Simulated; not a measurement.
# Direct or indirect: AgI (F-43m)

```xyz
2
Lattice="0.0000 3.2365 3.2365 3.2365 0.0000 3.2365 3.2365 3.2365 0.0000" Properties=species:S:1:pos:R:3 pbc="T T T"
I     4.8548    4.8548    4.8548
Ag    0.0000    0.0000    0.0000
```

Method: PBE, independent particles, without spin-orbit coupling, line width 0.15 eV (Gaussian). The band structure gives a fundamental gap of 1.34 eV. The spectrum of vertical transitions near the edge:

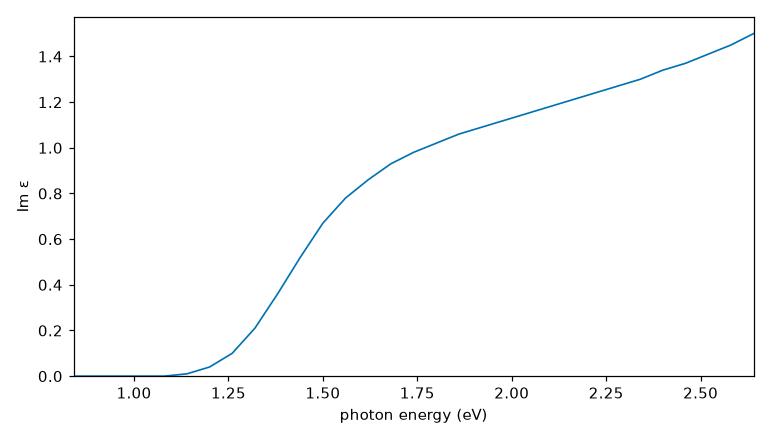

Is the gap direct or indirect, and about where do vertical transitions set in?

Direct: the band path has its least direct gap at the fundamental one, 1.34 eV, and the curves rise from there. Lines are broadened by 0.15 eV, which spreads the edge.

What the underlying runs cost (PBE, AgI, 2 atoms, k-mesh 6×6×6, cutoff 420 eV), all on 4 threads of Intel Xeon Platinum 8559C (Emerald Rapids), shared host:

| run | dense mesh | wall time |
| --- | --- | --- |
| SCF and bands | – | 1.3 s |
| SCF and optical response | 8×8×8 | 8.6 s |

[Logs are printed without paths, hosts, clocks, repeated set-up lines and the standing remarks that a program may print on its own settings, such as how far it seeks lower states.]
